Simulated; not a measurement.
# SiC (P6_3mc): Mo_Si, q = +1, part 2 of 2

Wanted: the geometry of Mo_Si at charge +1 in SiC (P6_3mc), and the states that it brings. We take a cell of 108 host atoms with 1 Si taken out and 1 Mo put in.

Plane-wave PAW DFT, r2SCAN; relaxation and single points of a defect supercell at fixed charge in a uniform background.

So far: Starting point; Relaxing the atoms, r2SCAN.

**3. Single point**

Level of this step: plane-wave PAW DFT, r2SCAN; single point of a charged defect supercell on the structure relaxed with r2SCAN; PAW set soft_1.

Defect states can disperse in a cell of this size, so the energy is taken again at a 2×2×2 shifted mesh, on the relaxed structure. This run also reports how far each state near the gap is spread, and the spin density at the nuclei.

The sampling is now a 2×2×2 shifted mesh.

The input, qp1_M1.point/input.yaml:

```yaml
crystal:
  checkpoint: "../qp1_M1.relax.run"
  host: checkpoint
total_charge: 1
basis:
  ecutwfc: 500
  xc_grid: 2
hamiltonian:
  xc: r2scan
  pseudopotentials: { kind: paw, paw: { folder: soft_1 } }
kpoints:
  mp_grid: { grid: [2, 2, 2], shift: [0.5, 0.5, 0.5] }
magnetization:
  spin_polarized: true
  initial_magnetization: 1
  spin_locking: { lock_magnetization: hard }
scf:
  occupations: { method: fermi_dirac, width: 0.01 }
  max_iter: 60
output:
  forces: true
  eigenvalues: true
  charged_corrections:
    epsilon: [7.09, 7.09, 7.35]
    static_epsilon: [10.43, 10.43, 10.95]
    defect_position: [0.666667, 0.666667, 0.499722]
  eigenstates: { localisation: true }
  populations: true
  efg: {}
checkpoint:
  read: "../qp1_M1.relax.run"
  write: "../qp1_M1.point.run"
  compress: false
  write_wavefunctions: false
  write_every: 100000
```

On the command line:

```console
$ dft run input.yaml --threads 4 --pin off --max-ram 15073MiB --backend cpu --events-out ev --progress --plain --runs-dir out
```

Numbers of over 12 decimals in the logs are rounded to 6 here.

The program printed:

```text
[...]
crystal.checkpoint: the structure is that of <dir>, a `relax` run, at its step 7: its result, under r2scan at a charge of 1 e; 108 atoms read, 0 with a starting moment; crystal.structure_sha256 for this input is
Mo: output.efg is read without spin–orbit coupling, which moves field gradients at and beside such atoms by some per cent and up to a factor of two; PAW files take it under magnetization.noncollinear and magnetization.spin_orbit
[...]
Crystal: 108 atoms, lattice volume = 1116.095 Å³
Basis set: ecut = 500 eV, 28399 PW (Γ), exchange–correlation on 144×144×240 points (8 copies of the dense FFT grid, shifted against one another)
Bands: 329, of which v1, the nominal top of the filled ones, is band 221 counted from 1 (220 counted from 0)
Symmetry: 1 space group operations
[...]
k-points: 4 of 8 (time reversal used)
[...]
Stability of the state it starts from, as read at its close in the collinear treatment: not read, because the mixer in use, unlike msr1, does not test its closes by its own steps (another_mixer); its run was given moments
Starting moments: Σ|m| = 1 μB on 108 of 108 sites; this step starts from the density that it was given
[...]
SCF iter  15: F=-52467.186402 eV  HF=-52467.186402 eV  |F-HF|=1.12e-9  |Δ(HF+E_count)|=   5.20e-9  Δρ=5.46e-7 (↑5.46e-7 ↓4.90e-7)  dr2=9.20e-9  dr2_τ=4.89e-11  dr2_m=5.08e-11  M=1.000 μB ∫|m|=1.227 μB  ethr=7.30e-12  ⟨swp⟩=4.0  Hψ=6695  notcnv=0
SCF 1 converged in 15 iterations: F = -52467.186402 eV  dr2 = 9.20e-9
[...]
this state was not tested for a lower state beside it, because the mixer in use, unlike msr1, does not test its closes by its own steps (another_mixer; see scf.mixing.algorithm and scf.lower_state_search)
SCF converged after 15 iterations
Magnetization: 1.0000 μB (221.0000 up, 220.0000 down)
Absolute magnetization: 1.2308 μB (∫|ρ↑−ρ↓|, with the PAW one-centre terms)
[...]
Per-site moments (μB) at R_I (Å): [(-5.0192225463010264e-8, 0.775082), (-1.7174236510120094e-5, 0.775382), (0.000304217, 0.774629), [... 105 left out ...]
Free energy (F): -52467.186402 eV
[...]
Internal energy: -52467.186402 eV  (E = F + TS)
E sigma→0 (E₀):  -52467.186402 eV
Entropy (-TS):   -0.000000 eV (-0.000 meV/atom)
Fermi energy:    10.483884 (↑ 10.483884, ↓ 10.282383) eV
[...]
--- Forces (eV/Å), atoms counted from 1 ---
  atom   1  Si     0.04250322    -0.02081302     0.03357591
  atom   2  Si    -0.04500229     0.02805294     0.03980920
  [... 2 atoms left out ...]
  atom   5  Si    -0.03338988    -0.13475718     0.02821739
  [... 23 atoms left out ...]
  atom  29  Si     0.10993316    -0.03594406    -0.01521406
  [... 23 atoms left out ...]
  atom  53  Si     0.09870208     0.09848003     0.02831355
  [... 5 atoms left out ...]
  atom  59  C     -0.38811382    -0.12646256    -0.18104396
  [... 3 atoms left out ...]
  atom  63  Si     0.04735737    -0.02204208     0.03675492
  [... 7 atoms left out ...]
  atom  71  C     -0.09046532     0.04699428    -0.06984829
  [... 17 atoms left out ...]
  atom  89  Si     0.08004675    -0.07342619    -0.01799759
  [... 11 atoms left out ...]
  atom 101  Mo     0.30741435    -0.17584742     0.20407923
  [... 2 atoms left out ...]
  atom 104  C      0.06219803    -0.04733161    -0.04309249
  [... 2 atoms left out ...]
  atom 107  C     -0.08353930     0.39983249    -0.16825807
  [... 1 atom left out ...]
  max |Σ_I F_I| component: 5.67e-2 eV/Å
--- PAW observables at the nuclei: V_zz in 10²¹ V/m², potentials from the cell's mean, atoms counted from 1 ---
  [... 8 lines on atoms farther from the defect left out ...]
  atom   5  Si V_zz =    +2.318509   η = 0.0629   by run symmetry: allowed
            electrostatic potential = -1361.272506 V   contact ρ = 12850.913020 e/Å³   contact ρ_s (e/Å³): all electrons +0.005326, valence +0.005684
  [... 46 lines on atoms farther from the defect left out ...]
  atom  29  Si V_zz =    +1.022104   η = 0.3941   by run symmetry: allowed
[...]
atom  53  Si V_zz =    +2.319598   η = 0.0656   by run symmetry: allowed
[...]
atom  59  C  V_zz =    +0.748494   η = 0.2300   by run symmetry: allowed
[...]
atom  63  Si V_zz =    +2.292885   η = 0.2095   by run symmetry: allowed
[...]
atom  71  C  V_zz =    +0.601165   η = 0.6469   by run symmetry: allowed
[...]
atom  89  Si V_zz =    +1.032811   η = 0.3900   by run symmetry: allowed
[...]
atom 101  Mo V_zz =   +10.653572   η = 0.4456   by run symmetry: allowed
[...]
atom 104  C  V_zz =    +0.737356   η = 0.6451   by run symmetry: allowed
[...]
atom 107  C  V_zz =    +0.746849   η = 0.2313   by run symmetry: allowed
[...]
F Makov-Payne    = n/a  (the rows are of the electrons' constant alone; dft place-levels tells what screens the charge)
[...]
--- Band table (eV; the first three rows and the last of 8) ---
[...]
[... further k-points left out ...]
--- Löwdin populations: 108 sites ---
  site symbol       q [e]    m [muB]
     0     Si      2.9252     0.0000
     1     Si      2.9278     0.0000
  [... 2 atoms left out ...]
     4     Si      2.9490     0.0007
  [... 23 atoms left out ...]
    28     Si      2.9515     0.0198
  [... 23 atoms left out ...]
    52     Si      2.9490     0.0007
  [... 5 atoms left out ...]
    58      C      4.8683    -0.0167
  [... 3 atoms left out ...]
    62     Si      2.9450     0.0011
  [... 7 atoms left out ...]
    70      C      4.8699    -0.0136
  [... 17 atoms left out ...]
    88     Si      2.9515     0.0197
  [... 11 atoms left out ...]
   100     Mo     12.9680     0.8688
  [... 2 atoms left out ...]
   103      C      4.8709    -0.0008
  [... 2 atoms left out ...]
   106      C      4.8683    -0.0166
  [... 1 atom left out ...]
  spilling = 0.009847 (of n_electrons = 441.000000)
```

Run time: 11 min. Hardware: 4 threads of Arm Neoverse V1, shared host; peak memory 9.2 GiB; 43 min of CPU time.

Under r2SCAN at a 2×2×2 shifted mesh the largest force component on this structure is 0.40 eV/Å, so it isn't at rest in these settings.

From eigenstates.tsv, first k-point; energies on the run's zero. The participation number counts the atoms that a state is spread over, of 108; bands count from 0.

```
spin  band  energy (eV)  occupation  participation  largest share on  share
down   214        8.851        1.00           67.9               C79   0.03
down   215        8.918        1.00           69.3              C106   0.03
down   216        9.037        1.00           73.4              C108   0.03
down   217        9.087        1.00           72.1               C94   0.03
down   218        9.169        1.00           64.6               C91   0.03
down   219        9.290        1.00           72.8               C12   0.02
down   220       11.344        0.00            3.2             Mo101   0.54
down   221       11.751        0.00            3.7             Mo101   0.51
down   222       12.014        0.00           23.7             Mo101   0.17
down   223       12.134        0.00           22.1             Mo101   0.18
down   224       12.439        0.00           14.5             Mo101   0.23
  up   215        8.913        1.00           69.7              C106   0.03
  up   216        9.031        1.00           73.5              C108   0.03
  up   217        9.076        1.00           72.7               C94   0.03
  up   218        9.165        1.00           64.6               C91   0.03
  up   219        9.286        1.00           72.2               C12   0.02
  up   220       10.295        1.00            3.5             Mo101   0.52
  up   221       10.901        0.00            3.4             Mo101   0.53
  up   222       11.903        0.00           18.9             Mo101   0.19
  up   223       12.044        0.00           19.3             Mo101   0.19
  up   224       12.364        0.00           11.6             Mo101   0.26
  up   225       12.622        0.00           77.6             Mo101   0.05
```

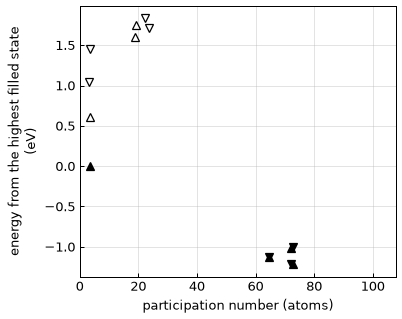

States next to the filling edge at the first k-point: energy against spread. Filled marks are occupied, open marks empty; triangles up and down are the spins.

Under r2SCAN at the first k-point of a 2×2×2 shifted mesh, the highest filled state is spin up, spread over 4 of 108 atoms, and the lowest empty one, 0.61 eV above it, is spin up, spread over 3 of 108 atoms.

Valence electrons by atom (Löwdin), nearest atoms first, with the excess over far atoms of the same element, which can also hold differences between inequivalent host sites (the log counts sites from 0):

```
 atom  distance from the centre (Å)  electrons  excess
Mo101                          0.03     12.968       -
 C107                          1.97      4.868  -0.105
  C59                          1.97      4.868  -0.105
  C71                          2.00      4.870  -0.104
 C104                          2.00      4.871  -0.103
  Si5                          3.10      2.949   0.015
 Si29                          3.10      2.951   0.018
 Si53                          3.10      2.949   0.015
```

The largest moments in the atoms' spheres: Mo101 0.47, Si65 0.01, Si77 0.01, Si29 0.01, Si89 0.01, C59 -0.01 μB.

Isotropic hyperfine couplings from the contact spin densities (Fermi contact term with core polarisation, no dipolar part), the largest:

```
 atom  isotope  distance from the centre (Å)  contact spin density (e/Å³)  A (MHz)
Mo101     95Mo                          0.03                        -1.67     72.3
 Si65     29Si                          3.13                        0.292    -38.4
 Si29     29Si                          3.10                        0.290    -38.2
 Si77     29Si                          3.12                        0.290    -38.2
 Si51     29Si                          3.13                        0.288    -37.9
 Si89     29Si                          3.11                        0.288    -37.9
 Si99     29Si                          3.13                        0.287    -37.8
 Si50     29Si                          3.13                        0.152    -20.1
 Si98     29Si                          3.12                        0.152    -20.0
 C107      13C                          1.97                      -0.0658    -11.0
```

From the caveats of place-levels on the r2SCAN run of this state at a 2×2×2 shifted mesh, each cut to its opening words:

- charge +1 (1 μB): flagged: stability check not made

**4. Outcome**

```
charge                                                                 : +1
total moment                                                           : 1.00 μB, locked in the input
energy gained in the first finished relaxation of this state as set up : 4.03 eV, from the randomly displaced start
largest displacement from the ideal sites                              : 0.12 Å
neighbours of Mo101                                                    : C 1.98, C 1.98, C 1.99, C 1.99, Si 3.10, Si 3.10, Si 3.10, Si 3.10, Si 3.11, Si 3.12, Si 3.12, Si 3.12, Si 3.13, Si 3.13 Å
correction by place-levels, image charge and alignment (r2SCAN)        : 0.32 eV
move of Mo101 off its site                                             : 0.03 Å
highest filled state at the first k-point                              : spin up, spread over 4 of 108 atoms
lowest empty state at the first k-point                                : 0.61 eV above it, spin up, spread over 3 of 108 atoms
```

At charge +1 the cell relaxes by 4.03 eV from its start (a figure that depends in part on that start) in its first finished relaxation; after the last one (r2SCAN) atoms stand up to 0.12 Å from the ideal sites; at the first k-point the highest filled state is spread over 4 of 108 atoms and the lowest empty one lies 0.61 eV above it. place-levels (r2SCAN) holds charge +1 at 1 μB, and puts (+1/0) at 0.89 eV above the valence top, with a gap of 2.37 eV. The energy fell by 4.034 eV from the randomly displaced start; against the sites as typed, C71 ends farthest off, by 0.12 Å, once the mean shift is taken out. Against a neutral run at the same places, place-levels reads the difference in charge as narrow (1.34 Å where it is widest against the cell, wide from 1.39 Å); the carrier so read can be that of either run. Keep in mind: r2SCAN makes the gap too small and tends to spread out bound carriers; force components of up to 0.40 eV/Å remain in a run at the final settings.

[Logs are printed without paths, hosts, clocks, repeated set-up lines and the standing remarks that a program may print on its own settings, such as how far it seeks lower states.]

[Hosts, paths, dates, database ids (printed as entryN), source tags and the programs' standing remarks are cut or masked in the printed files.]

[A defect's name tells the site on which it was built; relaxed atoms can leave that site.]

[For some hosts the program warned that the k-mesh of the response run may be too coarse for force constants and the static dielectric constant; such warnings are not shown here.]
